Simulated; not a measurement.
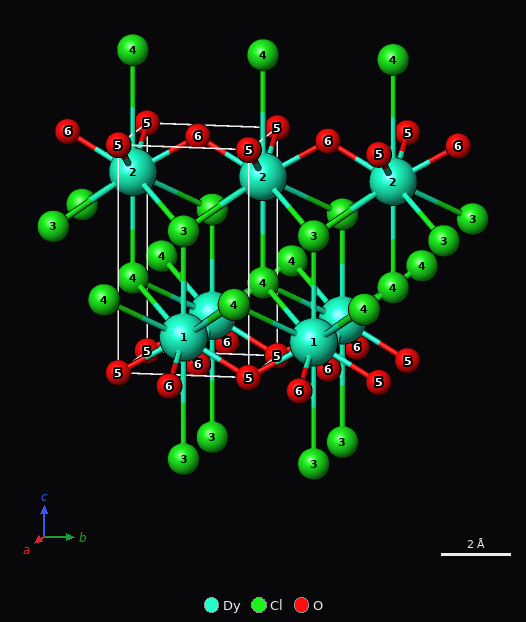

**Figure 1.** The structure (ball-and-stick view of the cell of the calculation, repeated 1 × 2 × 1, seen slightly off an axis; bonded neighbours outside the cell are drawn too; atoms are numbered from 1 in the order of the input).

# Single-point calculation, with input and output: DyClO

The run: single-point calculation of DyClO (6 atoms in the cell). Method and program: DFT PBE, scalar-relativistic, plane waves, PAW, no spin polarisation.

The structure derives from a Materials Project entry. Figures and captions count atoms from 1; the log counts them from 0 in places.

## The program's output
```
band count auto-derived: 43 (N_el = 66.0; filled up to band 33; 40 by the electrons, moments and atoms)
Engine: dft, aarch64-unknown-linux-gnu
Pseudopotentials: kind: paw
Pseudopotential: Dy, paw, valence charge 20, recommended cutoff 420 eV (normal), Dy.paw
Pseudopotential: Cl, paw, valence charge 7, recommended cutoff 420 eV (normal), Cl.paw
Pseudopotential: O, paw, valence charge 6, recommended cutoff 420 eV (normal), O.paw
Functional definition: PBE
  parameter kappa = 0.804
  parameter beta = 0.06672455060314922
  exchange = pbe_x(kappa = kappa, mu = beta*pi^2/3)
  correlation = pbe_c(beta = beta)
Crystal: 6 atoms, lattice volume = 104.135 Å³
Basis set: ecut = 420 eV, 2063 PW (Γ), exchange–correlation on 54×54×96 points (8 copies of the dense FFT grid, shifted against one another)
Bands: 43, of which v1, the nominal top of the filled ones, is band 33 counted from 1 (32 counted from 0)
Symmetry: 16 space group operations
Space group: P4/nmm (ITA 129), of the structure as read, at distance tolerance 4.7e-5 Å
k-points: 45 of 256
Non-local potential: Dy, projectors of the file, l = 0: 3, l = 1: 2, l = 2: 2, l = 3: 3
Non-local potential: Cl, projectors of the file, l = 0: 2, l = 1: 2, l = 2: 2
Non-local potential: O, projectors of the file, l = 0: 2, l = 1: 2, l = 2: 1
PAW form: soft (Blöchl's): semilocal exchange-correlation on the pseudo side does not see the compensation charge
PAW one-centre angular grid: Dy, 590 points (default); XC on 64 Gauss nodes
PAW one-centre angular grid: Cl, 110 points (default); XC on 64 Gauss nodes
PAW one-centre angular grid: O, 110 points (default); XC on 64 Gauss nodes
Initial density: superposition of atomic densities (neutral atoms: chi_scale 0, normalization atom), corrected by the library's trained network
Initial wavefunctions: pseudopotential atomic-orbital guess
Functional: x = pbe(κ = 0.804, μ = 0.2195149727645171), c = pbe(β = 0.06672455060314922)
SCF iter   1: F=—  HF=-24508.082671 eV  |F-HF|=—  |Δ(HF+E_count)|=         —  Δρ=1.84e-2  dr2=2.33e-1  ethr=1.77e-3  ⟨swp⟩=6.1  Hψ=7413  notcnv=0  defer=5
preconditioner: auto → Kerker (q_TF=auto, 2.529 Å⁻¹)  [metal: Δε(μ)=0.000 eV  Ē_g=10.077 eV  σ=0.050 eV  W_gap=0.00  n_scr=36 (ndim 8)  ℏωp=28.7 eV  f_vac=0.006  D(μ)=58.37/eV (n_scr^D=1796)]
SCF iter   2: F=—  HF=-24508.278583 eV  |F-HF|=—  |Δ(HF+E_count)|=   1.96e-1  Δρ=6.36e-2  dr2=1.07e0  ethr=3.53e-4  ⟨swp⟩=2.2  Hψ=2527  notcnv=0  defer=42  recentre
SCF iter   3: F=—  HF=-24508.158896 eV  |F-HF|=—  |Δ(HF+E_count)|=   1.20e-1  Δρ=4.61e-2  dr2=6.44e-1  ethr=3.53e-4  ⟨swp⟩=2.0  Hψ=2136  notcnv=0  defer=42
SCF iter   4: F=—  HF=-24508.086456 eV  |F-HF|=—  |Δ(HF+E_count)|=   7.24e-2  Δρ=1.23e-2  dr2=1.13e-1  ethr=3.53e-4  ⟨swp⟩=2.0  Hψ=1978  notcnv=0  defer=42
SCF iter   5: F=—  HF=-24508.095454 eV  |F-HF|=—  |Δ(HF+E_count)|=   9.00e-3  Δρ=8.77e-3  dr2=4.70e-2  ethr=1.71e-4  ⟨swp⟩=2.0  Hψ=2043  notcnv=0  defer=41
SCF iter   6: F=—  HF=-24508.115606 eV  |F-HF|=—  |Δ(HF+E_count)|=   2.02e-2  Δρ=8.00e-3  dr2=1.65e-2  ethr=7.12e-5  ⟨swp⟩=2.0  Hψ=2202  notcnv=0  defer=42
SCF iter   7: F=—  HF=-24508.127015 eV  |F-HF|=—  |Δ(HF+E_count)|=   1.14e-2  Δρ=6.99e-3  dr2=1.67e-2  ethr=2.50e-5  ⟨swp⟩=2.0  Hψ=2430  notcnv=0  defer=43
SCF iter   8: F=—  HF=-24508.139368 eV  |F-HF|=—  |Δ(HF+E_count)|=   1.24e-2  Δρ=5.14e-3  dr2=1.19e-2  ethr=2.50e-5  ⟨swp⟩=2.1  Hψ=2329  notcnv=0  defer=43
SCF iter   9: F=—  HF=-24508.136284 eV  |F-HF|=—  |Δ(HF+E_count)|=   3.08e-3  Δρ=1.46e-3  dr2=1.09e-3  ethr=1.80e-5  ⟨swp⟩=2.3  Hψ=2330  notcnv=0  defer=45
SCF iter  10: F=—  HF=-24508.136767 eV  |F-HF|=—  |Δ(HF+E_count)|=   4.83e-4  Δρ=1.82e-3  dr2=1.02e-3  ethr=1.65e-6  ⟨swp⟩=2.4  Hψ=2708  notcnv=0  defer=45
SCF iter  11: F=—  HF=-24508.136767 eV  |F-HF|=—  |Δ(HF+E_count)|=   4.72e-7  Δρ=6.95e-4  dr2=1.70e-4  ethr=1.54e-6  ⟨swp⟩=1.0  Hψ=1890  notcnv=0  defer=45
SCF iter  12: F=—  HF=-24508.136745 eV  |F-HF|=—  |Δ(HF+E_count)|=   2.20e-5  Δρ=1.96e-4  dr2=1.57e-5  ethr=2.57e-7  ⟨swp⟩=2.2  Hψ=2546  notcnv=0  defer=45
SCF iter  13: F=—  HF=-24508.136752 eV  |F-HF|=—  |Δ(HF+E_count)|=   7.05e-6  Δρ=1.24e-4  dr2=6.99e-6  ethr=2.37e-8  ⟨swp⟩=2.0  Hψ=3105  notcnv=0  defer=45
SCF iter  14: F=—  HF=-24508.136737 eV  |F-HF|=—  |Δ(HF+E_count)|=   1.53e-5  Δρ=1.47e-4  dr2=5.99e-6  ethr=1.06e-8  ⟨swp⟩=2.4  Hψ=3028  notcnv=0  defer=45
SCF iter  15: F=—  HF=-24508.136735 eV  |F-HF|=—  |Δ(HF+E_count)|=   1.57e-6  Δρ=2.02e-5  dr2=4.15e-7  ethr=9.07e-9  ⟨swp⟩=1.0  Hψ=1890  notcnv=0  defer=45
SCF iter  16: F=—  HF=-24508.136735 eV  |F-HF|=—  |Δ(HF+E_count)|=   9.87e-8  Δρ=6.01e-6  dr2=1.00e-7  ethr=6.29e-10  ⟨swp⟩=2.2  Hψ=2990  notcnv=0  defer=45
SCF iter  17: F=-24508.136735 eV  HF=-24508.136735 eV  |F-HF|=2.02e-8  |Δ(HF+E_count)|=   2.40e-9  Δρ=3.29e-6  dr2=4.34e-8  ethr=1.52e-10  ⟨swp⟩=11.5  Hψ=8538  notcnv=0
SCF 1 converged in 17 iterations: F = -24508.136735 eV  dr2 = 4.34e-8
  greatest PAW one-centre occupation: 0.995 electrons in one spin orbital (limit 2), on the Dy atom at site 1 (counted from 0), in its partial waves of l = 0
```

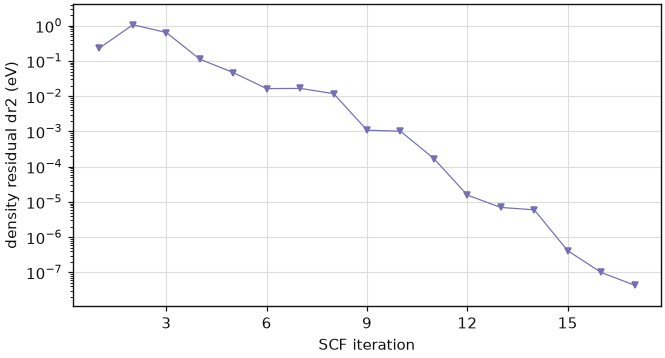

**Figure 2.** Convergence of the self-consistent field: density residual dr2 against the SCF iteration. The residual comes down, with one marked jump up, by a factor of about 5, at step 2.

```
SCF converged after 17 iterations
Free energy (F): -24508.136735 eV
Harris-Foulkes:  -24508.136735 eV  (|F-HF|=2.02e-8)
Internal energy: -24508.067077 eV  (E = F + TS)
E sigma→0 (E₀):  -24508.101906 eV
Entropy (-TS):   -0.069658 eV (-11.610 meV/atom)
Fermi energy:    9.817953 eV
--- Per-component energies (eV) ---
  E_band       = 21.694915
  E_kinetic    = 1414.223671
  E_local      = -9083.004741  (includes V_loc(G=0)·N_el)
  E_nonlocal   = 1701.334628
  E_hartree    = 3786.972871
  E_xc         = -732.707765
  E_vxc        = -859.433870  (∫ρ·V_xc dr)
  E_paw        = -15447.324848  (= ΣΔE_a)
  E_vpaw       = -725.364233  (= ΣTr[D̂ρ^β])
  E_aug_tail   = 0.004978  (compensation charges beyond the density's cutoff)
  E_ewald      = -6147.565870
  E_smearing   = -0.069658  (= −TS)
  E_closure    = 0.000000  (closes the sum)
  Σ components = -24508.136735   (vs F -24508.136735, Δ=0.00e0)
--- Forces (eV/Å), atoms counted from 1 ---
  atom   1  Dy    -0.00000000     0.00000000    -0.15571417
  atom   2  Dy     0.00000000     0.00000000     0.15571417
  atom   3  Cl     0.00000000     0.00000000     0.06322399
  atom   4  Cl    -0.00000000     0.00000000    -0.06322399
  atom   5  O      0.00000000     0.00000000     0.00000000
  atom   6  O     -0.00000000     0.00000000    -0.00000000
  max |Σ_I F_I| component: 0.00e0 eV/Å
--- Stress (GPa, compression-positive) ---
       -1.797606       0.000000       0.000000
        0.000000      -1.797606      -0.000000
        0.000000      -0.000000      -1.073271
  P = ⅓ Tr σ = -1.5562 GPa (-15.562 kbar)
--- Band table (eV; the first three rows and the last of 45) ---
  k-point 0: bands = ["-34.6444", "-34.5928", "-11.6371", "-10.8496", "-10.8496", "-10.6396", "-10.6037", "-10.6037", "-7.3142", "-7.0167", "-4.9898", "-4.4089", "5.2758", "5.9526", "5.9526", "6.2863", "6.3307", "6.7593", "6.7593", "7.2738", "7.2738", "8.1922", "8.4319", "8.4319", "9.6268", "9.6268", "9.6476", "9.6582", "9.6657", "9.6673", "9.6673", "9.6862", "9.6862", "9.7482", "9.8541", "9.8666", "10.0056", "10.0056", "14.2728", "14.3765", "14.4684", "14.7808", "16.1993"]
  k-point 1: bands = ["-34.6444", "-34.5928", "-11.6307", "-10.8489", "-10.8489", "-10.6564", "-10.6044", "-10.6044", "-7.3142", "-6.9696", "-5.0704", "-4.3588", "5.0510", "5.9600", "5.9600", "6.2818", "6.6188", "6.6188", "6.6712", "7.5306", "7.5306", "7.9409", "8.2974", "8.2974", "9.6311", "9.6311", "9.6486", "9.6490", "9.6618", "9.6618", "9.6746", "9.7035", "9.7035", "9.7468", "9.8333", "9.8849", "10.0055", "10.0055", "14.6142", "14.6434", "14.8217", "15.0666", "16.2837"]
  k-point 2: bands = ["-34.6443", "-34.5929", "-11.6242", "-10.8482", "-10.8482", "-10.6734", "-10.6052", "-10.6052", "-7.3142", "-6.9203", "-5.1453", "-4.3165", "4.8824", "5.9692", "5.9692", "6.2773", "6.5224", "6.5224", "7.1294", "7.5209", "7.9466", "7.9466", "7.9587", "7.9587", "9.6382", "9.6382", "9.6441", "9.6497", "9.6537", "9.6537", "9.6793", "9.7199", "9.7199", "9.7454", "9.8225", "9.8927", "10.0053", "10.0053", "14.8665", "15.1774", "15.4504", "15.5075", "15.7504"]
  k-point 44: bands = ["-34.6018", "-34.6018", "-11.8669", "-11.8669", "-10.8075", "-10.8075", "-10.7456", "-10.7456", "-6.1176", "-6.1176", "-4.6040", "-4.6040", "5.0479", "5.0479", "5.4984", "5.4984", "7.3876", "7.3876", "7.4439", "7.4439", "7.4635", "7.4635", "7.5001", "7.5001", "9.5698", "9.5698", "9.6534", "9.6534", "9.7065", "9.7065", "9.7687", "9.7687", "9.8727", "9.8727", "9.9365", "9.9365", "10.0321", "10.0321", "15.6881", "15.6881", "15.9656", "15.9656", "16.2578"]
```

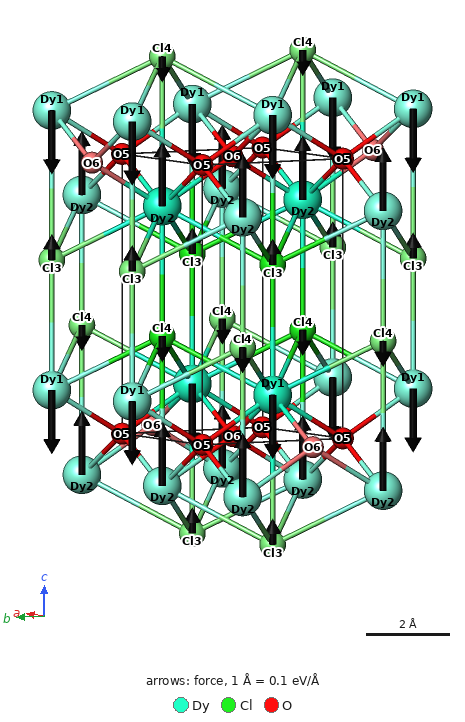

**Figure 3.** Forces on the atoms as black arrows (ball-and-stick view of the cell of the calculation, seen at an oblique angle; neighbours outside the cell are drawn fainter; atoms are numbered from 1 in the order of the input). The largest act on Dy1, Dy2 (0.16 eV/Å); Cl3, Cl4 (0.06 eV/Å). The geometry is not a stationary point of this energy.

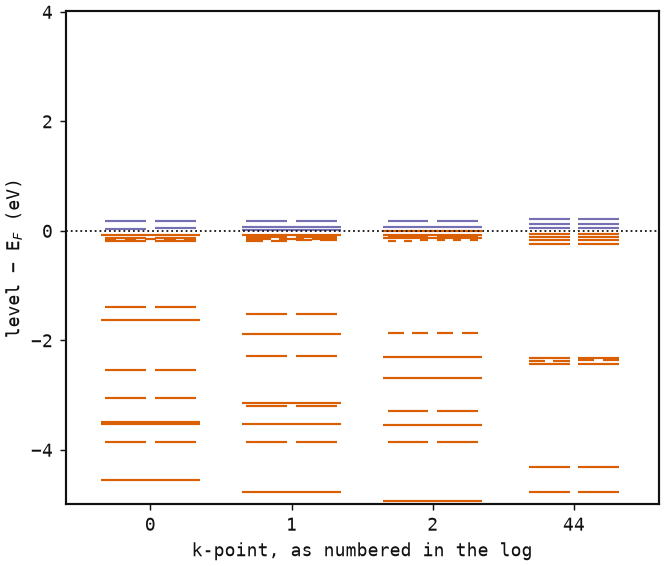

**Figure 4.** Kohn–Sham levels near the Fermi level (dotted) at the few k-points that the log prints; levels within 0.02 eV of each other stand side by side. The system is metallic on the full mesh.

This output came from the following input.

## The input
```yaml
crystal:
  lattice:
    - [3.9159566402, 0.0, 0.0]
    - [0.0, 3.9159566402, 0.0]
    - [0.0, 0.0, 6.7907951078]
  atoms:
    - { symbol: Dy, position: [0.0, 0.5, 0.1667106313] }
    - { symbol: Dy, position: [0.5, 0.0, 0.8332893687] }
    - { symbol: Cl, position: [0.0, 0.5, 0.6319403603] }
    - { symbol: Cl, position: [0.5, 0.0, 0.3680596397] }
    - { symbol: O, position: [0.0, 0.0, 0.0] }
    - { symbol: O, position: [0.5, 0.5, 0.0] }
basis:
  ecutwfc: 420
  ecutrho_ratio: 4
kpoints:
  mp_grid: { grid: [8, 8, 4] }
hamiltonian:
  xc: pbe
scf:
  occupations: { method: gaussian, width: 0.05 }
output:
  forces: true
  stress: true
  eigenvalues: true
```

Launch command:
```bash
dft run input.yaml --threads 4 --pin off --max-ram 10240MiB --backend cpu --events-out ev --progress --plain --runs-dir out
```

## Key numbers

| quantity | value |
| --- | --- |
| outcome | converged |
| space group (tolerance 0.01 Å) | P4/nmm (129) |
| electrons treated | 66 |
| free energy | −24508.1367 eV |
| Fermi energy | 9.818 eV |
| gap on the k-point mesh | none (metallic) |
| pressure | −1.56 GPa |
| largest force (length of the vector) | 0.156 eV/Å |
| hardware | 4 threads of Arm Neoverse V1, 24 GiB of memory available, shared host |
| wall time | 5.8 s (CPU time 22 s) |
| peak memory | 0.51 GiB |

## Notes

The f shell of Dy is treated without spin polarisation, U or a localised state, so a metallic result may be an artefact of the set-up.
